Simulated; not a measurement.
# Charge state +1 of H_i (bond centre, by N) in GaN (F-43m), part 2 of 2

How does the lattice of GaN (F-43m) respond to H_i (bond centre, by N) at charge +1, and which states lie at the filling edge? The model is a cell of 54 host atoms with 1 H put in.

Plane-wave PAW DFT, r2SCAN; relaxation and single points of a defect supercell at fixed charge in a uniform background.

So far: The starting structure; Relaxing the atoms, r2SCAN.

## 3. Levels and charges at this geometry

Level of this step: plane-wave PAW DFT, r2SCAN; single point of a charged defect supercell on the structure relaxed with r2SCAN.

This run also reports how far each state near the gap is spread.

qp1.point/input.yaml reads:

```yaml
crystal:
  checkpoint: "../qp1.relax.run"
  host: checkpoint
total_charge: 1
basis:
  ecutwfc: 500
  xc_grid: 2
hamiltonian:
  xc: r2scan
kpoints:
  mp_grid: { grid: [2, 2, 2], shift: [0.5, 0.5, 0.5] }
scf:
  occupations: { method: fixed }
  max_iter: 80
output:
  forces: true
  eigenvalues: true
  charged_corrections:
    epsilon: 6.01
    static_epsilon: 10.56
    defect_position: [0.375, 0.541667, 0.375]
  eigenstates: { localisation: true }
  populations: true
  band_densities: [{ bands: [v1, v1] }, { bands: [c1, c1] }]
  write_density: true
  write_potential: true
  volumetric_format: npy
checkpoint:
  read: "../qp1.relax.run"
  write: "../qp1.point.run"
  compress: false
  write_wavefunctions: false
  write_every: 100000
```

Started as:

```console
$ dft run input.yaml --threads 4 --pin off --max-ram 7536MiB --backend cpu --events-out ev --progress --plain --runs-dir out
```

Numbers of over 12 decimals in the logs are rounded to 6 here.

What it wrote:

```text
[...]
Warning: the atoms were moved onto the symmetric positions of the space group found under crystal.symmetry.tolerance 1.0e-5 (fractional; [...]
Warning: checkpoint.read: the run can stay near the saved state's solution: 1 site(s) moved relative to the saved geometry (max |Δs| = 4.798e-6 fractional); [...]
crystal.checkpoint: the structure is that of <dir>, a `relax` run, at its step 14: its result, under r2scan at a charge of 1 e; 55 atoms read, 0 with a starting moment; crystal.structure_sha256 for this input is
[...]
Crystal: 55 atoms, lattice volume = 614.323 Å³
Basis set: ecut = 500 eV, 15593 PW (Γ), exchange–correlation on 144×144×144 points (8 copies of the dense FFT grid, shifted against one another)
Bands: 298, of which v1, the nominal top of the filled ones, is band 243 counted from 1 (242 counted from 0)
Symmetry: 2 space group operations
[...]
k-points: 3 of 8 (time reversal used)
[...]
SCF iter   3: F=-112787.631563 eV  HF=-112787.631563 eV  |F-HF|=2.42e-9  |Δ(HF+E_count)|=   6.90e-9  Δρ=6.66e-7  dr2=2.43e-9  dr2_τ=2.69e-10  ethr=2.63e-12  ⟨swp⟩=5.7  Hψ=5093  notcnv=0
SCF 1 converged in 3 iterations: F = -112787.631563 eV  dr2 = 2.43e-9
[...]
SCF converged after 3 iterations
Free energy (F): -112787.631563 eV
[...]
Internal energy: -112787.631563 eV  (E = F + TS)
E sigma→0 (E₀):  -112787.631563 eV
Fermi energy:    9.405025 eV
[...]
--- Forces (eV/Å), atoms counted from 1 ---
  atom   1  Ga     0.00007310     0.00032371     0.00007310
  atom   2  N     -0.00012978    -0.00010309    -0.00012978
  [... 13 atoms left out ...]
  atom  16  N     -0.00024595     0.00049506     0.00022457
  [... 10 atoms left out ...]
  atom  27  Ga    -0.00150630    -0.00193988    -0.00150630
  atom  28  N      0.00057260     0.00017689     0.00057260
  atom  29  Ga    -0.00032007    -0.00015485    -0.00033559
  [... 2 atoms left out ...]
  atom  32  N      0.00022457     0.00049506    -0.00024595
  atom  33  Ga    -0.00042388     0.00012457    -0.00042388
  atom  34  N      0.00370915    -0.00129750     0.00370915
  [... 10 atoms left out ...]
  atom  45  Ga    -0.00033559    -0.00015485    -0.00032007
  atom  46  N     -0.00151135     0.00386079     0.00385460
  [... 8 atoms left out ...]
  atom  55  H      0.00038899     0.00116352     0.00038899
  max |Σ_I F_I| component: 7.08e-3 eV/Å
--- Charged-cell corrections in eV (Makov–Payne, q = +1.000 e, ε = 6.010 of the electrons, 10.560 with the ions) ---
[...]
E_corr1          = +0.407025  (monopole, q²α_M/2εL)
  F Makov-Payne    = n/a  (the rows are of the electrons' constant alone; dft place-levels tells what screens the charge)
[...]
--- Band table (eV) ---
[...]
[... further k-points left out ...]
--- Löwdin populations: 55 sites ---
  site symbol       q [e]
     0     Ga     12.1762
     1      N      5.7612
  [... 13 atoms left out ...]
    15      N      5.7619
  [... 10 atoms left out ...]
    26     Ga     12.1287
    27      N      5.7687
    28     Ga     12.1673
  [... 2 atoms left out ...]
    31      N      5.7619
    32     Ga     12.1673
    33      N      5.7676
  [... 10 atoms left out ...]
    44     Ga     12.1673
    45      N      5.7676
  [... 8 atoms left out ...]
    54      H      0.6799
  spilling = 0.002209 (of n_electrons = 486.000000)
--- Band densities, each state counted as filled ---
  window                                       electrons  max residual (eV)  cut levels
  bands: [v1, v1]                               2.000000             1.5e-9           1
  bands: [c1, c1]                               2.000000             9.7e-5           0
```

It took 67 s on 4 threads of Arm Neoverse V1, shared host; peak memory 3.4 GiB; 4.4 min of CPU time.

In the SCF lines HF is the Harris–Foulkes energy and dr2 the Hartree energy of the density residual, in eV; the loop may stop once dr2 is under the threshold and the program's other checks hold. Hψ counts applications of the Hamiltonian.

States next to the filling edge at the first k-point, on the run's own zero (eigenstates.tsv). The participation number counts the atoms that a state is spread over, of 55; bands count from 0.

| spin | band | energy (eV) | occupation | participation | largest share on | share |
| --- | --- | --- | --- | --- | --- | --- |
| both | 237 | 8.694 | 2.00 | 30.2 | N54 | 0.06 |
| both | 238 | 8.703 | 2.00 | 33.1 | N12 | 0.04 |
| both | 239 | 8.942 | 2.00 | 36.5 | N6 | 0.04 |
| both | 240 | 8.942 | 2.00 | 36.5 | N14 | 0.04 |
| both | 241 | 9.405 | 2.00 | 34.0 | N42 | 0.04 |
| both | 242 | 9.405 | 2.00 | 34.0 | N8 | 0.04 |
| both | 243 | 12.266 | 0.00 | 53.8 | Ga27 | 0.03 |
| both | 244 | 13.910 | 0.00 | 33.4 | Ga27 | 0.11 |
| both | 245 | 14.061 | 0.00 | 47.8 | N28 | 0.04 |
| both | 246 | 14.127 | 0.00 | 50.4 | Ga33 | 0.04 |
| both | 247 | 14.127 | 0.00 | 50.4 | Ga7 | 0.03 |

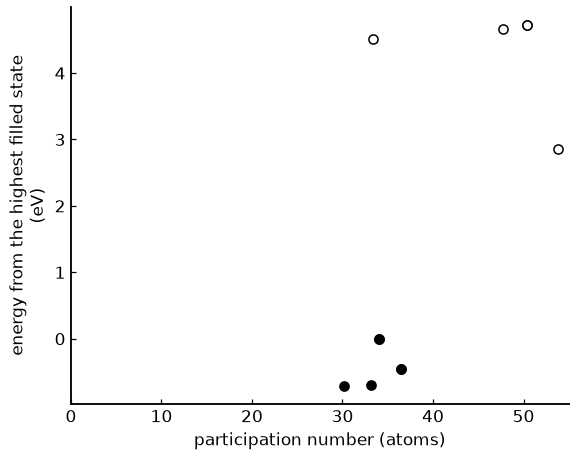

States next to the filling edge at the first k-point: energy against spread. Filled marks are occupied, open marks empty.

Under r2SCAN at the first k-point of a 2×2×2 shifted mesh, the highest filled state is spread over 34 of 55 atoms, and the lowest empty one, 2.86 eV above it, is spread over 54 of 55 atoms.

Löwdin populations of the atoms near the centre, and their excess over far atoms of the same element, which can also hold differences between inequivalent host sites (the log counts sites from 0):

| atom | distance from the centre (Å) | electrons | excess |
| --- | --- | --- | --- |
| N28 | 0.93 | 5.769 | 0.008 |
| Ga33 | 1.12 | 12.167 | -0.007 |
| H55 | 1.24 | 0.680 | - |
| N34 | 2.43 | 5.768 | 0.006 |
| N32 | 2.49 | 5.762 | 0.001 |
| N16 | 2.49 | 5.762 | 0.001 |
| Ga27 | 2.51 | 12.129 | -0.046 |
| Ga45 | 2.58 | 12.167 | -0.007 |

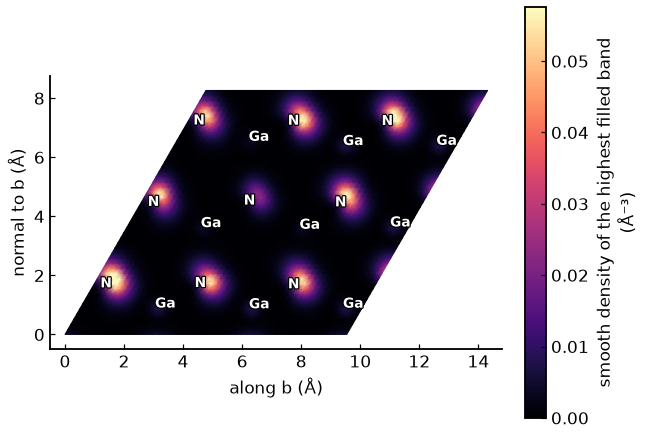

Smooth density of the highest filled band in the bc plane at fractional x = 0.375, through the centre, with atoms of Ga and N within 0.45 Å of it.

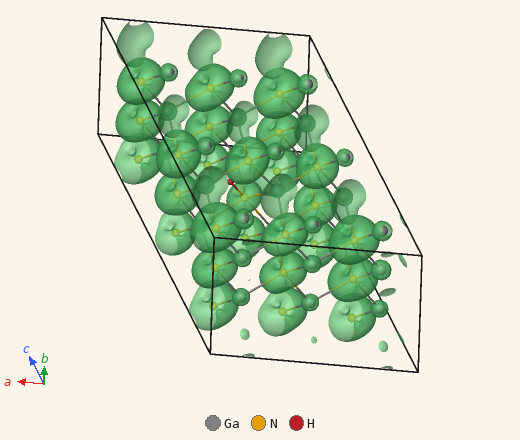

Surface of smooth density of the highest filled band = 0.0068 Å⁻³, which holds about 70 % of the integral of its size.

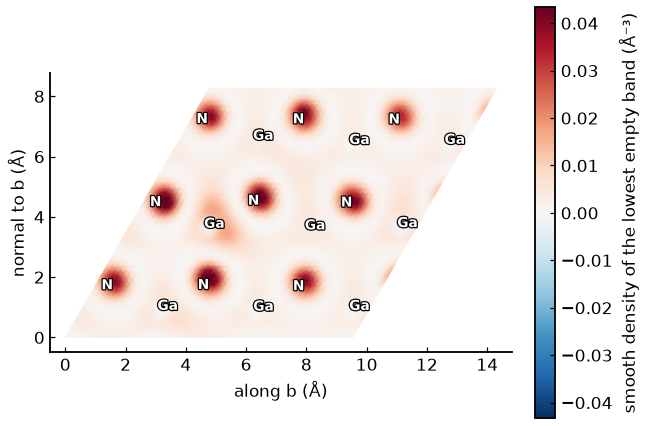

Smooth density of the lowest empty band in the bc plane at fractional x = 0.375, through the centre, with atoms of Ga and N within 0.45 Å of it.

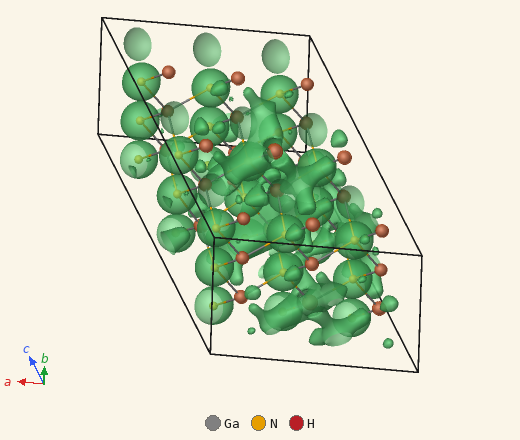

Surfaces of smooth density of the lowest empty band = ±0.0047 Å⁻³, which hold about 50 % of the integral of its size. The two colours are the two signs.

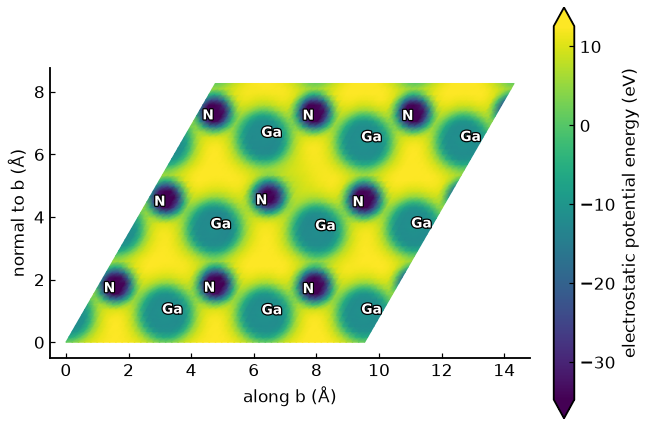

Electrostatic potential energy in the bc plane at fractional x = 0.375, through the centre, with atoms of Ga and N within 0.45 Å of it. With pseudopotentials it is smooth inside the atoms' cores, unlike the true potential.

## 4. A variation

The first relaxation is repeated from another random start, with a change in its input.

qp1.try0/input.yaml reads:

```yaml
crystal:
  lattice:
    - [0.0, 6.7471812, 6.7471812]
    - [6.7471812, 0.0, 6.7471812]
    - [6.7471812, 6.7471812, 0.0]
  atoms:
    - { symbol: Ga, position: [0.0, 0.0, 0.0] }
    - { symbol: "N", position: [0.08333333, 0.08333333, 0.08333333] }
    - { symbol: Ga, position: [0.0, 0.0, 0.33333333] }
    - { symbol: "N", position: [0.08333333, 0.08333333, 0.41666667] }
    - { symbol: Ga, position: [0.0, 0.0, 0.66666667] }
    - { symbol: "N", position: [0.08333333, 0.08333333, 0.75] }
    - { symbol: Ga, position: [0.0, 0.33333333, 0.0] }
    - { symbol: "N", position: [0.08333333, 0.41666667, 0.08333333] }
    - { symbol: Ga, position: [0.0, 0.33333333, 0.33333333] }
    - { symbol: "N", position: [0.08333333, 0.41666667, 0.41666667] }
    - { symbol: Ga, position: [0.0, 0.33333333, 0.66666667] }
    - { symbol: "N", position: [0.08333333, 0.41666667, 0.75] }
    - { symbol: Ga, position: [0.0, 0.66666667, 0.0] }
    - { symbol: "N", position: [0.08333333, 0.75, 0.08333333] }
    - { symbol: Ga, position: [0.0, 0.66666667, 0.33333333] }
    - { symbol: "N", position: [0.08333333, 0.75, 0.41666667] }
    - { symbol: Ga, position: [0.0, 0.66666667, 0.66666667] }
    - { symbol: "N", position: [0.08333333, 0.75, 0.75] }
    - { symbol: Ga, position: [0.33333333, 0.0, 0.0] }
    - { symbol: "N", position: [0.41666667, 0.08333333, 0.08333333] }
    - { symbol: Ga, position: [0.33333333, 0.0, 0.33333333] }
    - { symbol: "N", position: [0.41666667, 0.08333333, 0.41666667] }
    - { symbol: Ga, position: [0.33333333, 0.0, 0.66666667] }
    - { symbol: "N", position: [0.41666667, 0.08333333, 0.75] }
    - { symbol: Ga, position: [0.33333333, 0.33333333, 0.0] }
    - { symbol: "N", position: [0.41666667, 0.41666667, 0.08333333] }
    - { symbol: Ga, position: [0.33333333, 0.33333333, 0.33333333] }
    - { symbol: "N", position: [0.41666667, 0.41666667, 0.41666667] }
    - { symbol: Ga, position: [0.33333333, 0.33333333, 0.66666667] }
    - { symbol: "N", position: [0.41666667, 0.41666667, 0.75] }
    - { symbol: Ga, position: [0.33333333, 0.66666667, 0.0] }
    - { symbol: "N", position: [0.41666667, 0.75, 0.08333333] }
    - { symbol: Ga, position: [0.33333333, 0.66666667, 0.33333333] }
    - { symbol: "N", position: [0.41666667, 0.75, 0.41666667] }
    - { symbol: Ga, position: [0.33333333, 0.66666667, 0.66666667] }
    - { symbol: "N", position: [0.41666667, 0.75, 0.75] }
    - { symbol: Ga, position: [0.66666667, 0.0, 0.0] }
    - { symbol: "N", position: [0.75, 0.08333333, 0.08333333] }
    - { symbol: Ga, position: [0.66666667, 0.0, 0.33333333] }
    - { symbol: "N", position: [0.75, 0.08333333, 0.41666667] }
    - { symbol: Ga, position: [0.66666667, 0.0, 0.66666667] }
    - { symbol: "N", position: [0.75, 0.08333333, 0.75] }
    - { symbol: Ga, position: [0.66666667, 0.33333333, 0.0] }
    - { symbol: "N", position: [0.75, 0.41666667, 0.08333333] }
    - { symbol: Ga, position: [0.66666667, 0.33333333, 0.33333333] }
    - { symbol: "N", position: [0.75, 0.41666667, 0.41666667] }
    - { symbol: Ga, position: [0.66666667, 0.33333333, 0.66666667] }
    - { symbol: "N", position: [0.75, 0.41666667, 0.75] }
    - { symbol: Ga, position: [0.66666667, 0.66666667, 0.0] }
    - { symbol: "N", position: [0.75, 0.75, 0.08333333] }
    - { symbol: Ga, position: [0.66666667, 0.66666667, 0.33333333] }
    - { symbol: "N", position: [0.75, 0.75, 0.41666667] }
    - { symbol: Ga, position: [0.66666667, 0.66666667, 0.66666667] }
    - { symbol: "N", position: [0.75, 0.75, 0.75] }
    - { symbol: H, position: [0.375, 0.541667, 0.375] }
  host:
    repeats: [3, 3, 3]
    atoms:
      - { symbol: Ga, position: [0.0, 0.0, 0.0] }
      - { symbol: "N", position: [0.25, 0.25, 0.25] }
total_charge: 1
basis:
  ecutwfc: 500
  xc_grid: 2
hamiltonian:
  xc: r2scan
kpoints:
  mp_grid: { grid: [2, 2, 2], shift: [0.5, 0.5, 0.5] }
scf:
  occupations: { method: fixed }
  max_iter: 80
output:
  forces: true
  charged_corrections:
    epsilon: 6.01
    static_epsilon: 10.56
    defect_position: [0.375, 0.541667, 0.375]
relax:
  f_tol: 0.02
  max_steps: 40
  random_displacement: { amplitude: 0.05, seed: 4895 }
  constraints:
    - { sites: [0, 1, 2, 3, 4, 5, 6, 7, 8, 10, 12, 13, 17, 18, 19, 20, 21, 22, 23, 24, 35, 36, 37, 38, 39, 40, 41, 42, 46, 47, 49, 51, 52, 53], fix: xyz }
```

What it wrote:

```text
[...]
Crystal: 55 atoms, lattice volume = 614.323 Å³
Basis set: ecut = 500 eV, 15593 PW (Γ), exchange–correlation on 144×144×144 points (8 copies of the dense FFT grid, shifted against one another)
Bands: 298, of which v1, the nominal top of the filled ones, is band 243 counted from 1 (242 counted from 0)
Symmetry: 1 space group operations
k-points: 4 of 8 (time reversal used)
[...]
SCF iter   1: F=—  HF=-112778.953155 eV  |F-HF|=—  |Δ(HF+E_count)|=         —  Δρ=2.27e-2  dr2=1.75e0  dr2_τ=2.60e0  ethr=1.77e-3  ⟨swp⟩=5.0  Hψ=4095  notcnv=0  defer=211
[...]
SCF iter   7: F=-112779.167811 eV  HF=-112779.167811 eV  |F-HF|=4.99e-7  |Δ(HF+E_count)|=   7.84e-6  Δρ=3.50e-5  dr2=6.60e-6  dr2_τ=6.46e-7  ethr=2.06e-9  ⟨swp⟩=5.0  Hψ=4235  notcnv=0
SCF 1 converged in 7 iterations: F = -112779.167811 eV  dr2 = 6.60e-6
[...]
relax step   1: F+E_penalty+E_count = -112779.16781072 eV  Δ(F+E_penalty+E_count) = +0.000e0 eV  max|allowed force component| = 2.118e1 eV/Å  Δτ_max = 0.0000 Å  (7 SCF iters, dr2 threshold 1.00e-5 eV, accepted)
[...]
relax step   2: F+E_penalty+E_count = -112784.32799148 eV  Δ(F+E_penalty+E_count) = -5.160e0 eV  max|allowed force component| = 9.128e0 eV/Å  Δτ_max = 0.1128 Å  (6 SCF iters, dr2 threshold 1.00e-4 eV, accepted)
[...]
relax step   5: F+E_penalty+E_count = -112787.37571589 eV  Δ(F+E_penalty+E_count) = -2.320e-2 eV  max|allowed force component| = 5.160e-1 eV/Å  Δτ_max = 0.1624 Å  (5 SCF iters, dr2 threshold 1.45e-5 eV, accepted)
[...]
atom  28  N     -0.00279908     0.00152256    -0.00179655
  atom  29  Ga    -0.00146655    -0.00262785     0.00244292
  [... 2 atoms left out ...]
  atom  32  N     -0.00016346    -0.00035999     0.00005226
  atom  33  Ga    -0.00229947     0.00240901    -0.00393293
  atom  34  N      0.00045814     0.00018045     0.00007500
  [... 10 atoms left out ...]
  atom  45  Ga     0.00084266    -0.00097447    -0.00106191
  [... 5 atoms left out ...]
  atom  51  Ga     0.00121066    -0.00123471    -0.00011044
  [... 3 atoms left out ...]
  atom  55  H     -0.00336236     0.00315670     0.00252429
  max |Σ_I F_I| component: 1.53e-3 eV/Å
[...]
E_corr1          = +0.214230  (monopole, in the medium of both constants, with the held ions' static answer)
[...]
--- Band table (eV) ---
[...]
[... further k-points left out ...]
--- Relaxed structure (12 steps of the walk, 12 accepted, 0 SCFs on fresh bases) ---
  F+E_penalty+E_count = -112787.60729348 eV   max|allowed force component| = 3.933e-3 eV/Å
  atoms:
    - { symbol: Ga, position: [-1.1111112073343546e-9, 0.0, -1.1111112073343543e-9] }
    - { symbol: N, position: [0.083333, 0.08333333, 0.083333] }
    [... 13 atoms left out ...]
    - { symbol: N, position: [0.084611, 0.749880, 0.416087] }
    [... 10 atoms left out ...]
    - { symbol: Ga, position: [0.332735, 0.326428, 0.323651] }
    - { symbol: N, position: [0.397358, 0.424295, 0.422477] }
    - { symbol: Ga, position: [0.332723, 0.326436, 0.683838] }
    [... 2 atoms left out ...]
    - { symbol: N, position: [0.418163, 0.751275, 0.080056] }
    - { symbol: Ga, position: [0.333772, 0.684605, 0.324141] }
    - { symbol: N, position: [0.418156, 0.751276, 0.417178] }
    [... 10 atoms left out ...]
    - { symbol: Ga, position: [0.676407, 0.329761, 0.330254] }
    [... 5 atoms left out ...]
    - { symbol: Ga, position: [0.667786, 0.668118, 0.332098] }
    [... 3 atoms left out ...]
    - { symbol: H, position: [0.264709, 0.467368, 0.467255] }
[key lines of the parts left out:]
SCF converged after 2 iterations
Free energy (F): -112787.607294 eV
Fermi energy:    9.410552 eV
```

The job ended after 10 min (4 threads; peak memory 4.7 GiB).

The run converged with other settings, drawn as a test and not checked for convergence; the results below rest on the first set.

What was changed: neighbours alone relax (within 3.6 A).

Its energy stands 0.024 eV above that of the sound run.

From the caveats of place-levels on the r2SCAN run of this state at a 2×2×2 shifted mesh, each cut to its opening words:

- charge +1: it parts from the run at its places by a charge that spreads by about 2.6 Å along one vector (1.3 Å or more is wide), by its potential at epsilon 6.01, taken [...]
- charge +1: the far atoms show a dipole or second moment of the defect's charge, for which the correction takes or leaves out 0.051 eV: further moments aren't read, and [...]
- charge +1: its displacements don't fall off away from the defect: farther atoms stand 0.012 Å off the host's places

## 5. Summary of results

- charge: +1
- total moment: none, the run has no spin polarisation
- energy gained in the first finished relaxation of this state as set up: 11.25 eV, from the start as set up
- largest displacement from the places given at the start: 1.23 Å
- neighbours of H55: N 1.03, Ga 2.06, Ga 2.06, Ga 2.06, N 2.31, N 2.32, N 2.32 Å
- highest filled state at the first k-point: spread over 34 of 55 atoms
- lowest empty state at the first k-point: 2.86 eV above it, spread over 54 of 55 atoms

At charge +1 the cell relaxes by 11.25 eV from its start (a figure that depends in part on that start) in its first finished relaxation; after the last one (r2SCAN) atoms stand up to 1.23 Å from the places given at the start; at the first k-point the highest filled state is spread over 34 of 55 atoms and the lowest empty one lies 2.86 eV above it. place-levels (r2SCAN) holds charge +1 at 0 μB, and puts (+1/0) at 2.68 eV (with band filling) (no change of the lowest state) above the valence top, with a gap of 2.17 eV. The energy fell by 11.254 eV from the randomly displaced start; against the sites as typed, H55 ends farthest off, by 1.23 Å, once the mean shift is taken out. H55 ends 1.24 Å from where it was put, so the defect's name tells the start alone. Against a neutral run at the same places, place-levels reads the difference in charge as wide (2.59 Å where it is widest against the cell, wide from 1.35 Å); the carrier so read can be that of either run. Limits: r2SCAN makes the gap too small and tends to spread out bound carriers.

[Logs are printed without paths, hosts, clocks, repeated set-up lines and the standing remarks that a program may print on its own settings, such as how far it seeks lower states.]

[Hosts, paths, dates, database ids (printed as entryN), source tags and the programs' standing remarks are cut or masked in the printed files.]

[A defect's name tells the site on which it was built; relaxed atoms can leave that site.]

[For some hosts the program warned that the k-mesh of the response run may be too coarse for force constants and the static dielectric constant; such warnings are not shown here.]
